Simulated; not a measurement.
Single-point calculation of MoS₂

MoS₂ (slab, 3 atoms in the cell), computed with DFT PBE, spin-orbit coupling, plane waves, PAW; levels and slopes on a dense k mesh at the converged density.

The structure derives from an entry of the Crystallography Open Database. Figures and captions count atoms from 1; the log counts them from 0 in places.

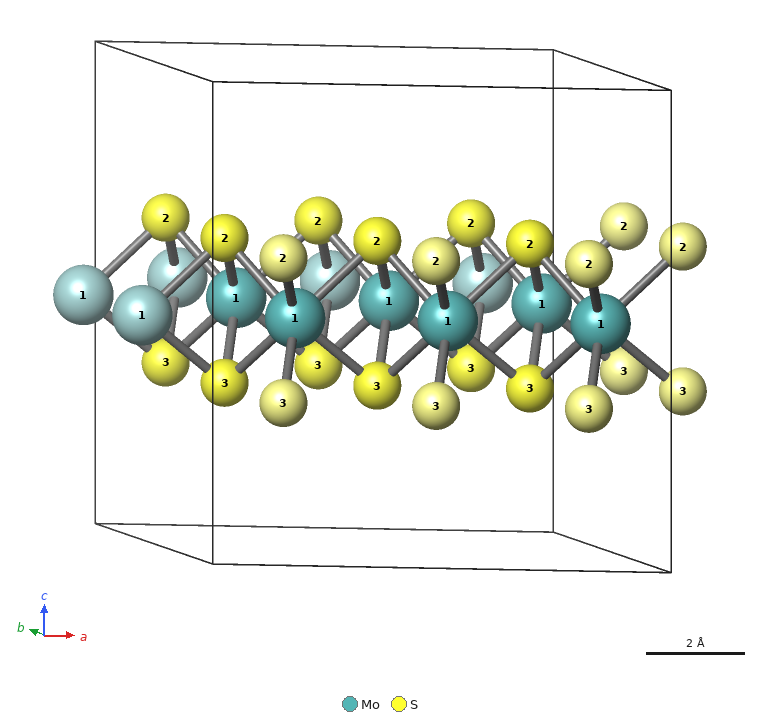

**Figure 1.** The structure (ball-and-stick view of the 3 × 2 repeat of the cell, with the vacuum cut short, seen slightly off an axis; neighbours outside the cell are drawn fainter; atoms are numbered from 1 in the order of the input). Near neighbours in the crystal (not all of them lie inside the picture): Mo has 6 S at 2.36 Å; S has 3 Mo at 2.36 Å.

## Key numbers

```tsv
quantity	value
outcome	converged
electrons treated	26
free energy	−6763.8971 eV
Fermi energy	1.135 eV
gap on the k-point mesh	1.35 eV
net moment of the cell	0.00 μB
integrated absolute moment	0.00 μB
largest force (length of the vector)	1.401 eV/Å
hardware	1 thread of Intel Xeon (Granite Rapids), 64 GiB of memory available, shared host
wall time	4.4 min
peak memory	1.8 GiB
```

## Input
```yaml
crystal:
  lattice:
    - [3.16300071, 0.0, 0.0]
    - [-1.58150036, 2.73923897, 0.0]
    - [0.0, 0.0, 16.00349336]
  atoms:
    - { symbol: Mo, position: [0.66666667, 0.33333333, 0.5] }
    - { symbol: S, position: [0.33333333, 0.66666667, 0.59381955] }
    - { symbol: S, position: [0.33333333, 0.66666667, 0.40618045] }
basis:
  ecutwfc: 420
kpoints:
  mp_grid: { grid: [24, 24, 1] }
hamiltonian:
  xc: pbe
scf:
  occupations: { method: gaussian, width: 0.05 }
output:
  forces: true
  eigenvalues: true
  eigenstates:
    nscf_kmesh: { grid: [60, 60, 1] }
    top_band: c12
    de_dk: true
    localisation: true
checkpoint:
  write: ck
  compress: false
  write_wavefunctions: false
  write_every: 100000
magnetization:
  noncollinear: true
  spin_orbit: true
```

Command:
```bash
dft run input.yaml --threads 1 --pin off --max-ram 3072MiB --backend cpu --events-out ev --progress --plain --runs-dir out
```

## The program's output
```
Engine: dft, x86_64-unknown-linux-gnu
Pseudopotentials: kind: paw_fr
Pseudopotential: Mo, paw_fr, valence charge 14, recommended cutoff 420 eV (normal), Mo.paw#standard-fr
Pseudopotential: S, paw_fr, valence charge 6, recommended cutoff 420 eV (normal), S.paw#standard-fr
Functional definition: PBE
  parameter kappa = 0.804
  parameter beta = 0.06672455060314922
  exchange = pbe_x(kappa = kappa, mu = beta*pi^2/3)
  correlation = pbe_c(beta = beta)
non-collinear run that drives no moment, with spin-orbit: no starting moment large enough to seed its density (crystal.atoms[].spin), no starting occupations that ask for one, no magnetisation constraint and no magnetic field, so the semilocal B_xc is pinned to zero
Crystal: 3 atoms, lattice volume = 138.658 Å³
Basis set: ecut = 420 eV, 2693 PW (Γ), exchange–correlation on 48×48×216 points (8 copies of the dense FFT grid, shifted against one another)
Bands: 34, of which v1, the nominal top of the filled ones, is band 26 counted from 1 (25 counted from 0)
Symmetry: 12 space group operations + 12 with time reversal
Magnetic group: BNS 187.210 (UNI 1440), of the structure as read, at distance tolerance 5.2e-5 Å
k-points: 61 of 576 (time reversal used)
Projection manifold: j_resolved (fully-relativistic pseudo-atomic orbitals)
Non-local potential: Mo, projectors of the file, l = 0: 3, l = 1: 4, l = 2: 4, l = 3: 2
Non-local potential: S, projectors of the file, l = 0: 2, l = 1: 4, l = 2: 4
PAW form: soft (Blöchl's): semilocal exchange-correlation on the pseudo side does not see the compensation charge
PAW one-centre angular grid: Mo, 590 points (default); XC on 64 Gauss nodes
PAW one-centre angular grid: S, 110 points (default); XC on 64 Gauss nodes
Initial density: superposition of atomic densities (neutral atoms: chi_scale 0, normalization atom)
Initial wavefunctions: pseudopotential atomic-orbital guess
Functional: x = pbe(κ = 0.804, μ = 0.2195149727645171), c = pbe(β = 0.06672455060314922)
SCF iter   1: F=—  HF=-6765.295804 eV  |F-HF|=—  |Δ(HF+E_count)|=         —  Δρ=5.43e-2  dr2=5.97e0  dr2_m=0.00e0 (ungated)  ethr=3.10e-3  |M|=0.00e0 ∫|m|=0.00e0 μB  |m|>n=0.0e0 m-floor=0.0e0 τ_xc=0.0e0  β_m=0.30  ⟨swp⟩=13.1  Hψ=14412  notcnv=0
preconditioner: auto → none  [insulator: Δε(μ)=1.526 eV  Ē_g=9.153 eV  σ=0.050 eV  W_gap=1.00  n_scr=10 (ndim 8)  ℏωp=13.4 eV  f_vac=0.584  D(μ)=0.00/eV (n_scr^D=0)  ε∞_Penn≈3.1]
SCF iter   2: F=—  HF=-6764.310534 eV  |F-HF|=—  |Δ(HF+E_count)|=   9.85e-1  Δρ=2.45e-2  dr2=2.48e0  dr2_m=0.00e0 (ungated)  ethr=3.10e-3  |M|=0.00e0 ∫|m|=0.00e0 μB  |m|>n=0.0e0 m-floor=0.0e0 τ_xc=0.0e0  β_m=0.26  ⟨swp⟩=3.9  Hψ=5357  notcnv=0  defer=168
SCF iter   3: F=—  HF=-6763.962312 eV  |F-HF|=—  |Δ(HF+E_count)|=   3.48e-1  Δρ=1.72e-2  dr2=3.44e-1  dr2_m=0.00e0 (ungated)  ethr=3.10e-3  |M|=0.00e0 ∫|m|=0.00e0 μB  |m|>n=0.0e0 m-floor=0.0e0 τ_xc=0.0e0  β_m=0.31  ⟨swp⟩=2.9  Hψ=3851  notcnv=0  defer=158
SCF iter   4: F=—  HF=-6763.901007 eV  |F-HF|=—  |Δ(HF+E_count)|=   6.13e-2  Δρ=7.76e-3  dr2=3.87e-2  dr2_m=0.00e0 (ungated)  ethr=1.32e-3  |M|=0.00e0 ∫|m|=0.00e0 μB  |m|>n=0.0e0 m-floor=0.0e0 τ_xc=0.0e0  β_m=0.49  ⟨swp⟩=2.4  Hψ=3142  notcnv=0  defer=158
SCF iter   5: F=—  HF=-6763.897289 eV  |F-HF|=—  |Δ(HF+E_count)|=   3.72e-3  Δρ=1.80e-3  dr2=2.96e-3  dr2_m=0.00e0 (ungated)  ethr=1.49e-4  |M|=0.00e0 ∫|m|=0.00e0 μB  |m|>n=0.0e0 m-floor=0.0e0 τ_xc=0.0e0  β_m=0.60  ⟨swp⟩=2.0  Hψ=2837  notcnv=0  defer=158
SCF iter   6: F=—  HF=-6763.897109 eV  |F-HF|=—  |Δ(HF+E_count)|=   1.80e-4  Δρ=1.92e-4  dr2=2.16e-5  dr2_m=0.00e0 (ungated)  ethr=1.14e-5  |M|=0.00e0 ∫|m|=0.00e0 μB  |m|>n=0.0e0 m-floor=0.0e0 τ_xc=0.0e0  β_m=0.70  ⟨swp⟩=2.6  Hψ=3541  notcnv=0  defer=158
SCF iter   7: F=—  HF=-6763.897120 eV  |F-HF|=—  |Δ(HF+E_count)|=   1.09e-5  Δρ=3.86e-5  dr2=2.28e-6  dr2_m=0.00e0 (ungated)  ethr=8.31e-8  |M|=0.00e0 ∫|m|=0.00e0 μB  |m|>n=0.0e0 m-floor=0.0e0 τ_xc=0.0e0  β_m=0.72  ⟨swp⟩=2.8  Hψ=4073  notcnv=0  defer=158
SCF iter   8: F=—  HF=-6763.897106 eV  |F-HF|=—  |Δ(HF+E_count)|=   1.35e-5  Δρ=8.57e-6  dr2=4.52e-8  dr2_m=0.00e0 (ungated)  ethr=8.77e-9  |M|=0.00e0 ∫|m|=0.00e0 μB  |m|>n=0.0e0 m-floor=0.0e0 τ_xc=0.0e0  β_m=0.71  ⟨swp⟩=2.7  Hψ=3558  notcnv=0  defer=158
SCF iter   9: F=—  HF=-6763.897106 eV  |F-HF|=—  |Δ(HF+E_count)|=   1.44e-8  Δρ=2.94e-6  dr2=1.08e-8  dr2_m=0.00e0 (ungated)  ethr=1.74e-10  |M|=0.00e0 ∫|m|=0.00e0 μB  |m|>n=0.0e0 m-floor=0.0e0 τ_xc=0.0e0  β_m=0.74  ⟨swp⟩=2.2  Hψ=3449  notcnv=0  defer=158
SCF iter  10: F=—  HF=-6763.897106 eV  |F-HF|=—  |Δ(HF+E_count)|=   1.16e-9  Δρ=5.56e-7  dr2=4.08e-10  dr2_m=0.00e0 (ungated)  ethr=4.15e-11  |M|=0.00e0 ∫|m|=0.00e0 μB  |m|>n=0.0e0 m-floor=0.0e0 τ_xc=0.0e0  β_m=0.82  ⟨swp⟩=2.7  Hψ=2981  notcnv=0  defer=158
SCF iter  11: F=-6763.897106 eV  HF=-6763.897106 eV  |F-HF|=2.00e-11  |Δ(HF+E_count)|=  4.00e-11  Δρ=6.92e-8  dr2=3.41e-12  dr2_m=0.00e0 (ungated)  ethr=1.00e-12  |M|=0.00e0 ∫|m|=0.00e0 μB  |m|>n=0.0e0 m-floor=0.0e0 τ_xc=0.0e0  ⟨swp⟩=14.9  Hψ=14791  notcnv=0
SCF 1 converged in 11 iterations: F = -6763.897106 eV  dr2 = 3.41e-12
  greatest PAW one-centre occupation: 0.998 electrons in one spin orbital (limit 2), on the Mo atom at site 0 (counted from 0), in its partial waves of l = 0
```

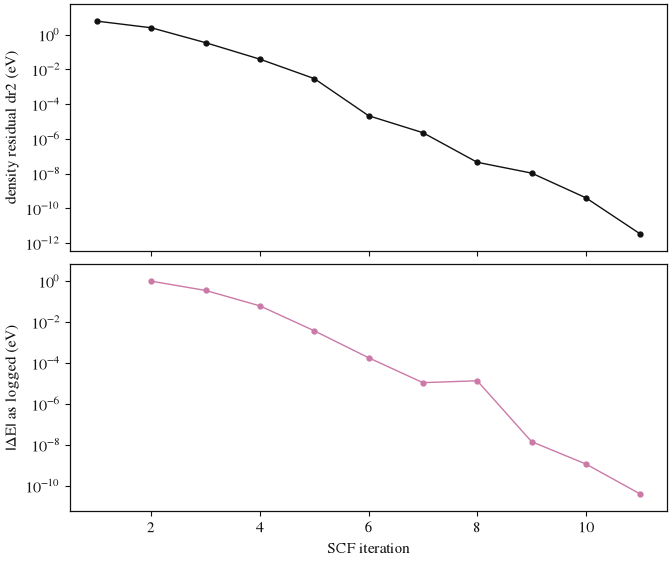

**Figure 2.** Convergence of the self-consistent field: density residual dr2 and size of the energy change against the SCF iteration. The residual falls at every step.

```
NSCF: frozen V_eff on 331 k-points
SCF converged after 11 iterations
Magnetization: |M| = 0.0000 μB,  M = (+0.0000, +0.0000, +0.0000) μB
Absolute magnetization: 0.0000 μB (∫|m|)
  site 0: m = (+0.0000, +0.0000, +0.0000) μB, |m| = 0.0000 μB  (R = 0.98 Å)
  site 1: m = (+0.0000, +0.0000, +0.0000) μB, |m| = 0.0000 μB  (R = 0.98 Å)
  site 2: m = (+0.0000, +0.0000, +0.0000) μB, |m| = 0.0000 μB  (R = 0.98 Å)
Free energy (F): -6763.897106 eV
Harris-Foulkes:  -6763.897106 eV  (|F-HF|=2.00e-11)
Internal energy: -6763.897106 eV  (E = F + TS)
E sigma→0 (E₀):  -6763.897106 eV
Fermi energy:    1.135091 eV
--- Per-component energies (eV) ---
  E_band       = -417.199709
  E_kinetic    = 659.734529
  E_local      = -11910.822349  (includes V_loc(G=0)·N_el)
  E_nonlocal   = 199.066327
  E_hartree    = 5597.503724
  E_xc         = -379.685636
  E_vxc        = -406.564844  (∫ρ·V_xc dr)
  E_paw        = -4402.795853  (= ΣΔE_a)
  E_vpaw       = -153.620931  (= ΣTr[D̂ρ^β])
  E_aug_tail   = 0.000037  (compensation charges beyond the density's cutoff)
  E_ewald      = 3473.102115
  E_smearing   = -0.000000  (= −TS)
  E_closure    = -0.000000  (closes the sum)
  Σ components = -6763.897106   (vs F -6763.897106, Δ=0.00e0)
--- Forces (eV/Å), atoms counted from 1 ---
  atom   1  Mo     0.00000000     0.00000000    -0.00000000
  atom   2  S      0.00000000     0.00000000     1.40053948
  atom   3  S      0.00000000     0.00000000    -1.40053948
  max |Σ_I F_I| component: 1.23e-16 eV/Å
--- Band table (eV; the first three rows and the last of 61) ---
  k-point 0: bands = ["-60.5302", "-60.5302", "-36.2828", "-36.2828", "-33.8608", "-33.8608", "-33.7059", "-33.7059", "-14.0876", "-14.0876", "-12.5331", "-12.5331", "-5.5739", "-5.5739", "-2.7362", "-2.7362", "-2.6755", "-2.6755", "-1.5225", "-1.5225", "-1.4389", "-1.4389", "-1.3687", "-1.3687", "0.4618", "0.4618", "3.0758", "3.0758", "3.1572", "3.1572", "3.5364", "3.5364", "3.5378", "3.5378"]
  k-point 1: bands = ["-60.5295", "-60.5295", "-36.2848", "-36.2848", "-33.8616", "-33.8616", "-33.7107", "-33.7107", "-14.0605", "-14.0605", "-12.5239", "-12.5239", "-5.5445", "-5.5445", "-2.7728", "-2.7728", "-2.6676", "-2.6676", "-1.7600", "-1.7600", "-1.5217", "-1.5217", "-1.1256", "-1.1256", "0.4465", "0.4465", "3.0619", "3.0619", "3.1828", "3.1828", "3.4559", "3.4559", "3.5037", "3.5037"]
  k-point 2: bands = ["-60.5274", "-60.5274", "-36.2904", "-36.2904", "-33.8640", "-33.8640", "-33.7245", "-33.7245", "-13.9802", "-13.9802", "-12.4966", "-12.4966", "-5.4599", "-5.4599", "-2.9255", "-2.9255", "-2.5895", "-2.5895", "-2.0957", "-2.0957", "-1.6460", "-1.6460", "-0.8966", "-0.8966", "0.3937", "0.3937", "2.9837", "2.9837", "3.2452", "3.2452", "3.3235", "3.3235", "3.4121", "3.4121"]
  k-point 60: bands = ["-60.4828", "-60.4828", "-36.4335", "-36.4028", "-34.0488", "-33.9864", "-33.9042", "-33.8846", "-11.9239", "-11.8476", "-11.7455", "-11.7411", "-5.4359", "-5.4293", "-4.4804", "-4.4442", "-4.0161", "-3.9457", "-3.4245", "-3.4092", "-2.6274", "-2.5762", "-1.7797", "-1.7562", "0.1084", "0.2585", "1.8086", "1.8123", "3.5891", "3.6217", "4.0050", "4.1424", "5.4003", "5.4842"]
```

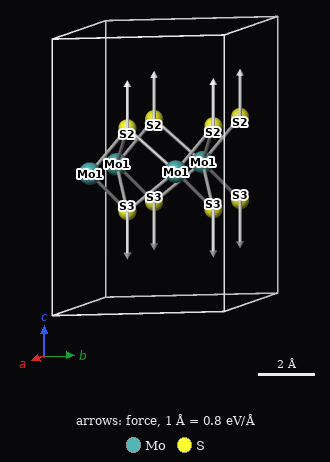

**Figure 3.** Forces on the atoms as white arrows (ball-and-stick view of the 2 × 2 repeat of the cell, with the vacuum cut short, seen slightly off an axis; atoms are numbered from 1 in the order of the input). The largest act on S2, S3 (1.40 eV/Å). The geometry is not a stationary point of this energy.

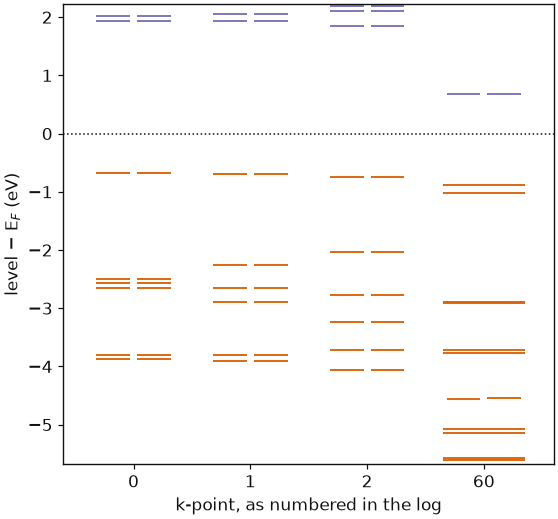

**Figure 4.** Kohn–Sham levels near the Fermi level (dotted) at the few k-points that the log prints; levels within 0.02 eV of each other stand side by side. Among these points the highest filled and lowest empty levels are 1.35 eV apart, which is the gap on the mesh.
